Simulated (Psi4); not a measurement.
# S2O (Disulfur monoxide) at B3LYP/6-31G(d) (Cartesian functions)

Aim: the energy change on altering one bond length of S2O (Disulfur monoxide) at B3LYP/6-31G* (Cartesian functions), from 2 runs. The job is set up through a Python script.

Program for the calculation: Psi4 1.11.

**What was measured.**

NIST CCCBDB quotes, for the gas: dipole moment 1.47 D.

How close the calculation comes is told below.

## (1) The molecule

S2O has 3 atoms, charge 0, and is taken as a singlet. As SMILES, `O=S=S`. The coordinates come from a PBE0-D4/def2-TZVP relaxation.

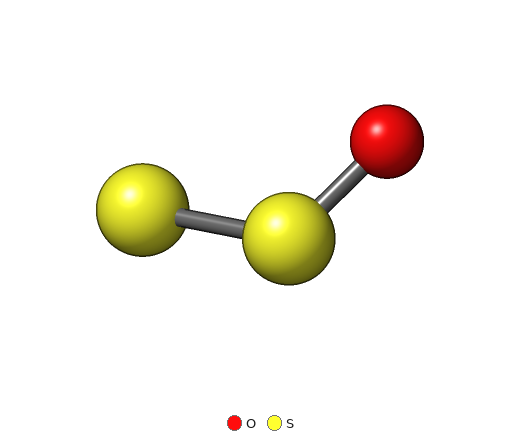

Viewed from a chosen angle; oxygen red, sulfur yellow.

## (2) The energy at B3LYP/6-31G(d) (Cartesian functions)

job.py

```python
import psi4

psi4.set_memory(2200000000)
psi4.set_num_threads(1)
psi4.set_output_file('os2.out', False)

m = psi4.geometry("""
0 1
O
S 1 1.453022
S 2 1.87997 1 117.77776
symmetry c1
""")

options = {'basis': '6-31G*', 'puream': False, 'e_convergence': 1e-09, 'd_convergence': 1e-08, 'scf_type': 'pk', 'dft_radial_points': 99, 'dft_spherical_points': 590}
psi4.set_options(options)

E, wfn = psi4.energy('b3lyp', molecule=m, return_wfn=True)
psi4.oeprop(wfn, 'LOWDIN_CHARGES', 'WIBERG_LOWDIN_INDICES', 'DIPOLE')
print(f'b3lyp energy: {E:.10f} Eh')
```

On the command line:

```
python job.py
```

os2.out:

```text
Psi4 1.11 release

   => Loading Basis Set <=

    Name: 6-31G*
    Role: ORBITAL
    Keyword: BASIS

         ---------------------------------------------------------
                                   SCF
                              RKS Reference
                        1 Threads,   2098 MiB Core
         ---------------------------------------------------------

  ==> Geometry <==

    Molecular point group: c1
    Full point group: Cs

    Geometry (in Angstrom), charge = 0, multiplicity = 1:

       Center              X                  Y                   Z               Mass
    ------------   -----------------  -----------------  -----------------  -----------------
         O           -0.665256463157     1.512708488849     0.000000000000    15.994914619570
         S           -0.665256463157     0.059686488849     0.000000000000    31.972071174400
         S            0.998069444533    -0.816460830788     0.000000000000    31.972071174400

  Running in c1 symmetry.

  Rotational constants: A =      1.39751  B =      0.17021  C =      0.15173 [cm^-1]
  Rotational constants: A =  41896.20346  B =   5102.65490  C =   4548.66086 [MHz]
  Nuclear repulsion =  142.341725159711871

  Charge       = 0
  Multiplicity = 1
  Electrons    = 40
  Nalpha       = 20
  Nbeta        = 20

  ==> Algorithm <==

  SCF Algorithm Type is PK.
  DIIS enabled.
  MOM disabled.
  Fractional occupation disabled.
  Guess Type is SAD.
  Energy threshold   = 1.00e-09
  Density threshold  = 1.00e-08
  Integral threshold = 1.00e-12

  ==> Primary Basis <==

  Basis Set: 6-31G*
    Blend: 6-31G*
    Number of shells: 22
    Number of basis functions: 53
    Number of Cartesian functions: 53
    Spherical Harmonics?: false
    Max angular momentum: 2

  ==> DFT Potential <==

   => LibXC <=

    Version 7.1.2

   => Composite Functional: B3LYP <=

    B3LYP Hyb-GGA Exchange-Correlation Functional

    Deriv               =              1
    GGA                 =           TRUE
    Meta                =          FALSE

    Exchange Hybrid     =           TRUE
    MP2 Hybrid          =          FALSE

   => Exchange Functionals <=

    0.0800   Slater exchange
    0.7200         Becke 88

   => Exact (HF) Exchange <=

    0.2000               HF

   => Correlation Functionals <=

    0.1900   Vosko, Wilk & Nusair (VWN5_RPA)
    0.8100   Lee, Yang & Parr

   => LibXC Density Thresholds  <==

    XC_HYB_GGA_XC_B3LYP:  1.00E-15

   => Molecular Quadrature <=

    Radial Scheme          =       TREUTLER
    Pruning Scheme         =           NONE
    Nuclear Scheme         =       TREUTLER

    Blocking Scheme        =         OCTREE
    BS radius alpha        =              1
    Pruning alpha          =              1
    Radial Points          =             99
    Spherical Points       =            590
    Total Points           =         162299
    Total Blocks           =           1281
    Max Points             =            256
    Max Functions          =             52
    Weights Tolerance      =       1.00E-15

  ==> Integral Setup <==

  Using in-core PK algorithm.
   Calculation information:
      Number of atoms:                   3
      Number of AO shells:              22
      Number of primitives:             69
      Number of atomic orbitals:        53
      Number of basis functions:        53

      Integral cutoff                 1.00e-12
      Number of threads:                 1

  Performing in-core PK
  Using 2049192 doubles for integral storage.
  We computed 29960 shell quartets total.
  Whereas there are 32131 unique shell quartets.

  ==> DiskJK: Disk-Based J/K Matrices <==

    J tasked:                  Yes
    K tasked:                  Yes
    wK tasked:                  No
    Memory [MiB]:             1359
    Schwarz Cutoff:          1E-12

  Cached 100.0% of DFT collocation blocks in 0.209 [GiB].

  Minimum eigenvalue in the overlap matrix is 1.1420748824E-02.
  Reciprocal condition number of the overlap matrix is 2.1680350537E-03.
    Using symmetric orthogonalization.

  ==> Pre-Iterations <==

  SCF Guess: Superposition of Atomic Densities via on-the-fly atomic UHF (no occupation information).

   -------------------------
    Irrep   Nso     Nmo
   -------------------------
     A         53      53
   -------------------------
    Total      53      53
   -------------------------

  ==> Iterations <==

                        Total Energy        Delta E     RMS |[F,P]|

   @RKS iter SAD:  -871.57713125254156   -8.71577e+02   0.00000e+00
   @RKS iter   1:  -871.39330077320471    1.83830e-01   1.18434e-02 DIIS/ADIIS
   @RKS iter   2:  -870.30545295085597    1.08785e+00   3.08462e-02 DIIS/ADIIS
   @RKS iter   3:  -871.46620130536235   -1.16075e+00   6.62390e-03 DIIS/ADIIS
   @RKS iter   4:  -871.52409083514976   -5.78895e-02   4.00026e-03 DIIS/ADIIS
   @RKS iter   5:  -871.55277863718197   -2.86878e-02   5.27949e-04 DIIS/ADIIS
   @RKS iter   6:  -871.55317063049802   -3.91993e-04   1.63286e-04 DIIS/ADIIS
   @RKS iter   7:  -871.55321177144208   -4.11409e-05   2.45775e-05 DIIS
   @RKS iter   8:  -871.55321252079477   -7.49353e-07   4.10115e-06 DIIS
   @RKS iter   9:  -871.55321254211606   -2.13213e-08   1.35331e-06 DIIS
   @RKS iter  10:  -871.55321254472847   -2.61241e-09   3.32738e-07 DIIS
   @RKS iter  11:  -871.55321254490082   -1.72349e-10   5.76699e-08 DIIS
   @RKS iter  12:  -871.55321254490673   -5.91172e-12   4.13091e-09 DIIS
  Energy and wave function converged.

  ==> Post-Iterations <==

   Electrons on quadrature grid:
      Ntotal   =   39.9999999279 ; deviation = -7.213e-08

    Orbital Energies [Eh]
    ---------------------

    Doubly Occupied:

       1A    -89.045110     2A    -88.905727     3A    -19.201620
       4A     -8.094600     5A     -7.972749     6A     -6.058064
       7A     -6.056962     8A     -6.052267     9A     -5.936458
      10A     -5.934058    11A     -5.927314    12A     -1.102060
      13A     -0.835385    14A     -0.609690    15A     -0.467639
      16A     -0.463525    17A     -0.461357    18A     -0.315958
      19A     -0.312079    20A     -0.284995

    Virtual:

      21A     -0.148918    22A      0.003901    23A      0.033969
      24A      0.211725    25A      0.275044    26A      0.299624
      27A      0.316040    28A      0.352233    29A      0.368590
      30A      0.406270    31A      0.470502    32A      0.534554
      33A      0.594162    34A      0.658325    35A      0.727169
      36A      0.747460    37A      0.760537    38A      0.781619
      39A      0.899799    40A      0.919259    41A      0.970087
      42A      1.005226    43A      1.135306    44A      1.230735
      45A      1.327023    46A      1.764776    47A      1.771083
      48A      1.997118    49A      2.020176    50A      2.718106
      51A      3.580406    52A      3.772084    53A      3.937817

    Final Occupation by Irrep:
              A
    DOCC [    20 ]
    NA   [    20 ]
    NB   [    20 ]

  @RKS Final Energy:  -871.55321254490673

   => Energetics <=

    Nuclear Repulsion Energy =            142.3417251597118707
    One-Electron Energy =               -1485.2963229215245065
    Two-Electron Energy =                 519.7390855589553667
    DFT Exchange-Correlation Energy =     -48.3377003420494091
    Empirical Dispersion Energy =           0.0000000000000000
    VV10 Nonlocal Energy =                  0.0000000000000000
    Total Energy =                       -871.5532125449067280

Computation Completed

Properties will be evaluated at   0.000000,   0.000000,   0.000000 [a0]

Properties computed using the SCF density matrix

 Multipole Moments:

 ------------------------------------------------------------------------------------
     Multipole            Electronic (a.u.)      Nuclear  (a.u.)        Total (a.u.)
 ------------------------------------------------------------------------------------

 L = 1.  Multiply by 2.5417464519 to convert [e a0] to [Debye]
 Dipole X            :         -0.3107563            0.0055860           -0.3051702
 Dipole Y            :         -0.4745759           -0.0127019           -0.4872778
 Dipole Z            :          0.0000000            0.0000000            0.0000000
 Magnitude           :                                                    0.5749509

 ------------------------------------------------------------------------------------

	total time  =          8 seconds =       0.13 minutes

Properties will be evaluated at   0.000000,   0.000000,   0.000000 [a0]
OEProp: No title given, name of density matrix used for the following properties is 'SCF density'

 Multipole Moments:

 ------------------------------------------------------------------------------------
     Multipole            Electronic (a.u.)      Nuclear  (a.u.)        Total (a.u.)
 ------------------------------------------------------------------------------------

 L = 1.  Multiply by 2.5417464519 to convert [e a0] to [Debye]
 Dipole X            :         -0.3107563            0.0055860           -0.3051702
 Dipole Y            :         -0.4745759           -0.0127019           -0.4872778
 Dipole Z            :          0.0000000            0.0000000            0.0000000
 Magnitude           :                                                    0.5749509

 ------------------------------------------------------------------------------------
  Lowdin Charges: (a.u.)
   Center  Symbol    Alpha    Beta     Spin     Total
       1     O     4.25513  4.25513  0.00000 -0.51025
       2     S     7.65908  7.65908  0.00000  0.68183
       3     S     8.08579  8.08579  0.00000 -0.17158

  Total alpha = 20.00000, Total beta = 20.00000, Total charge = -0.00000

  Wiberg Bond Indices using Orthogonal Lowdin Orbitals:

  Irrep: 1 Size: 3 x 3

                 1                   2                   3

    1     0.00000000000000     1.83537213981285     0.46966981447453
    2     1.83537213981285     0.00000000000000     1.98655647787462
    3     0.46966981447453     1.98655647787462     0.00000000000000

  Atomic Valences:

 #  #
 Irrep: 1
      1:    2.305041954287380
      2:    3.821928617687472
      3:    2.456226292349145
```

The script printed:

```text
b3lyp energy: -871.5532125449 Eh
```

Wall time 12 s (1 thread of Intel Xeon at 2.50GHz (Skylake/Cascade Lake), shared host); peak memory 0.44 GiB.

## (3) The distorted shape at the same level

os2.py

```python
import psi4

psi4.set_memory(2200000000)
psi4.set_num_threads(1)
psi4.set_output_file('psi4.out', False)

molecule = psi4.geometry("""
O      0.412887     1.908753     0.665277
S      0.529120    -0.205510     0.148940
S     -0.980740    -0.998510    -0.642110
symmetry c1
no_reorient
no_com
""")

options = {'basis': '6-31G*', 'reference': 'rks', 'puream': False, 'e_convergence': 1e-09, 'd_convergence': 1e-08, 'scf_type': 'pk', 'dft_radial_points': 99, 'dft_spherical_points': 590}
psi4.set_options(options)

e_tot, wfn = psi4.energy("b3lyp", molecule=molecule, return_wfn=True)
print(f'b3lyp energy: {e_tot:.10f} Eh')
```

On the command line:

```
python os2.py
```

psi4.out:

```text
Psi4 1.11 release

   => Loading Basis Set <=

    Name: 6-31G*
    Role: ORBITAL
    Keyword: BASIS

         ---------------------------------------------------------
                                   SCF
                              RKS Reference
                        1 Threads,   2098 MiB Core
         ---------------------------------------------------------

  ==> Geometry <==

    Molecular point group: c1
    Full point group: C1

    Geometry (in Angstrom), charge = 0, multiplicity = 1:

       Center              X                  Y                   Z               Mass
    ------------   -----------------  -----------------  -----------------  -----------------
         O            0.412887000000     1.908753000000     0.665277000000    15.994914619570
         S            0.529120000000    -0.205510000000     0.148940000000    31.972071174400
         S           -0.980740000000    -0.998510000000    -0.642110000000    31.972071174400

  Running in c1 symmetry.

  Rotational constants: A =      0.82853  B =      0.12528  C =      0.10883 [cm^-1]
  Rotational constants: A =  24838.85188  B =   3755.87975  C =   3262.54997 [MHz]
  Nuclear repulsion =  122.606837766228395

  Charge       = 0
  Multiplicity = 1
  Electrons    = 40
  Nalpha       = 20
  Nbeta        = 20

  ==> Algorithm <==

  SCF Algorithm Type is PK.
  DIIS enabled.
  MOM disabled.
  Fractional occupation disabled.
  Guess Type is SAD.
  Energy threshold   = 1.00e-09
  Density threshold  = 1.00e-08
  Integral threshold = 1.00e-12

  ==> Primary Basis <==

  Basis Set: 6-31G*
    Blend: 6-31G*
    Number of shells: 22
    Number of basis functions: 53
    Number of Cartesian functions: 53
    Spherical Harmonics?: false
    Max angular momentum: 2

  ==> DFT Potential <==

   => LibXC <=

    Version 7.1.2

   => Composite Functional: B3LYP <=

    B3LYP Hyb-GGA Exchange-Correlation Functional

    Deriv               =              1
    GGA                 =           TRUE
    Meta                =          FALSE

    Exchange Hybrid     =           TRUE
    MP2 Hybrid          =          FALSE

   => Exchange Functionals <=

    0.0800   Slater exchange
    0.7200         Becke 88

   => Exact (HF) Exchange <=

    0.2000               HF

   => Correlation Functionals <=

    0.1900   Vosko, Wilk & Nusair (VWN5_RPA)
    0.8100   Lee, Yang & Parr

   => LibXC Density Thresholds  <==

    XC_HYB_GGA_XC_B3LYP:  1.00E-15

   => Molecular Quadrature <=

    Radial Scheme          =       TREUTLER
    Pruning Scheme         =           NONE
    Nuclear Scheme         =       TREUTLER

    Blocking Scheme        =         OCTREE
    BS radius alpha        =              1
    Pruning alpha          =              1
    Radial Points          =             99
    Spherical Points       =            590
    Total Points           =         162790
    Total Blocks           =           1283
    Max Points             =            256
    Max Functions          =             51
    Weights Tolerance      =       1.00E-15

  ==> Integral Setup <==

  Using in-core PK algorithm.
   Calculation information:
      Number of atoms:                   3
      Number of AO shells:              22
      Number of primitives:             69
      Number of atomic orbitals:        53
      Number of basis functions:        53

      Integral cutoff                 1.00e-12
      Number of threads:                 1

  Performing in-core PK
  Using 2049192 doubles for integral storage.
  We computed 28204 shell quartets total.
  Whereas there are 32131 unique shell quartets.

  ==> DiskJK: Disk-Based J/K Matrices <==

    J tasked:                  Yes
    K tasked:                  Yes
    wK tasked:                  No
    Memory [MiB]:             1372
    Schwarz Cutoff:          1E-12

  Cached 100.0% of DFT collocation blocks in 0.197 [GiB].

  Minimum eigenvalue in the overlap matrix is 1.3848541123E-02.
  Reciprocal condition number of the overlap matrix is 2.9384842943E-03.
    Using symmetric orthogonalization.

  ==> Pre-Iterations <==

  SCF Guess: Superposition of Atomic Densities via on-the-fly atomic UHF (no occupation information).

   -------------------------
    Irrep   Nso     Nmo
   -------------------------
     A         53      53
   -------------------------
    Total      53      53
   -------------------------

  ==> Iterations <==

                        Total Energy        Delta E     RMS |[F,P]|

   @RKS iter SAD:  -870.92602592247999   -8.70926e+02   0.00000e+00
   @RKS iter   1:  -870.80965874133847    1.16367e-01   1.90151e-02 DIIS/ADIIS
   @RKS iter   2:  -863.79372074683135    7.01594e+00   4.14887e-02 DIIS/ADIIS
   @RKS iter   3:  -871.31583423300356   -7.52211e+00   6.99530e-03 DIIS/ADIIS
   @RKS iter   4:  -871.28672283188769    2.91114e-02   8.12450e-03 DIIS/ADIIS
   @RKS iter   5:  -871.40175417501064   -1.15031e-01   3.32929e-03 DIIS/ADIIS
   @RKS iter   6:  -871.40378363636626   -2.02946e-03   3.51320e-03 DIIS/ADIIS
   @RKS iter   7:  -871.40537918111556   -1.59554e-03   3.35179e-03 DIIS/ADIIS
   @RKS iter   8:  -871.40400565237530    1.37353e-03   3.46825e-03 DIIS/ADIIS
   @RKS iter   9:  -871.41335950808093   -9.35386e-03   2.36288e-03 DIIS/ADIIS
   @RKS iter  10:  -871.41994833543242   -6.58883e-03   1.12213e-03 DIIS/ADIIS
   @RKS iter  11:  -871.42145567680370   -1.50734e-03   4.77580e-04 DIIS/ADIIS
   @RKS iter  12:  -871.42178994019332   -3.34263e-04   2.17820e-05 DIIS
   @RKS iter  13:  -871.42179093467701   -9.94484e-07   3.62935e-06 DIIS
   @RKS iter  14:  -871.42179096258531   -2.79083e-08   7.21738e-07 DIIS
   @RKS iter  15:  -871.42179096359177   -1.00647e-09   6.16111e-07 DIIS
   @RKS iter  16:  -871.42179096422353   -6.31758e-10   5.29212e-08 DIIS
   @RKS iter  17:  -871.42179096423274   -9.20863e-12   3.55536e-08 DIIS
   @RKS iter  18:  -871.42179096423376   -1.02318e-12   5.86797e-09 DIIS
  Energy and wave function converged.

  ==> Post-Iterations <==

   Electrons on quadrature grid:
      Ntotal   =   39.9999992522 ; deviation = -7.478e-07

    Orbital Energies [Eh]
    ---------------------

    Doubly Occupied:

       1A    -89.024427     2A    -88.954892     3A    -19.197203
       4A     -8.077447     5A     -8.018655     6A     -6.039968
       7A     -6.038226     8A     -6.036479     9A     -5.982444
      10A     -5.979538    11A     -5.974161    12A     -0.901050
      13A     -0.859632    14A     -0.645886    15A     -0.438217
      16A     -0.408305    17A     -0.405326    18A     -0.289203
      19A     -0.276767    20A     -0.276692

    Virtual:

      21A     -0.199002    22A     -0.136409    23A     -0.020046
      24A      0.184273    25A      0.265363    26A      0.303916
      27A      0.307620    28A      0.324602    29A      0.360705
      30A      0.368534    31A      0.472093    32A      0.521501
      33A      0.533810    34A      0.640377    35A      0.642928
      36A      0.726848    37A      0.728543    38A      0.743575
      39A      0.865344    40A      0.898776    41A      0.916326
      42A      0.951677    43A      0.986489    44A      1.265319
      45A      1.277512    46A      1.817676    47A      1.830626
      48A      1.831393    49A      1.842998    50A      1.920113
      51A      3.404549    52A      3.716865    53A      3.893862

    Final Occupation by Irrep:
              A
    DOCC [    20 ]
    NA   [    20 ]
    NB   [    20 ]

  @RKS Final Energy:  -871.42179096423376

   => Energetics <=

    Nuclear Repulsion Energy =            122.6068377662283950
    One-Electron Energy =               -1446.1195854948161923
    Two-Electron Energy =                 500.2318926253147993
    DFT Exchange-Correlation Energy =     -48.1409358609608233
    Empirical Dispersion Energy =           0.0000000000000000
    VV10 Nonlocal Energy =                  0.0000000000000000
    Total Energy =                       -871.4217909642337645

Computation Completed

Properties will be evaluated at   0.000000,   0.000000,   0.000000 [a0]

Properties computed using the SCF density matrix

 Multipole Moments:

 ------------------------------------------------------------------------------------
     Multipole            Electronic (a.u.)      Nuclear  (a.u.)        Total (a.u.)
 ------------------------------------------------------------------------------------

 L = 1.  Multiply by 2.5417464519 to convert [e a0] to [Debye]
 Dipole X            :          7.3703286           -7.4130630           -0.0427344
 Dipole Y            :          6.3610970           -7.5481255           -1.1870285
 Dipole Z            :          4.5223490           -4.8537691           -0.3314201
 Magnitude           :                                                    1.2331675

 ------------------------------------------------------------------------------------

	total time  =         11 seconds =       0.18 minutes
```

On the terminal:

```text
b3lyp energy: -871.4217909642 Eh
```

Wall time 14 s (1 thread of Intel Xeon at 2.50GHz (Skylake/Cascade Lake), shared host); peak memory 0.42 GiB.

## (4) Summary of results

At B3LYP/6-31G* (Cartesian functions):

| quantity | value |
| --- | --- |
| first shape: total energy | -871.55321 Eh |
| first shape: dipole moment | 1.46 D |
| first shape: HOMO energy | -7.76 eV |
| first shape: LUMO energy | -4.05 eV |
| first shape: HOMO–LUMO gap | 3.70 eV |
| distorted shape: total energy | -871.42179 Eh |
| distorted shape: dipole moment | 3.13 D |
| distorted shape: HOMO energy | -7.53 eV |
| distorted shape: LUMO energy | -5.42 eV |
| distorted shape: HOMO–LUMO gap | 2.11 eV |
| energy change with the O1–S2 bond stretched from 1.453 to 2.180 Å | 3.576 eV |

**Reading.** With the O1–S2 bond stretched from 1.453 to 2.180 Å the energy rises by 3.58 eV (82 kcal/mol). The first shape isn't relaxed at this level, so the change isn't measured from a minimum. A restricted reference can't describe the breaking bond well at this length. Experiment gives 1.47 D for the dipole moment (NIST CCCBDB), so the computed value is within 0.01 D.
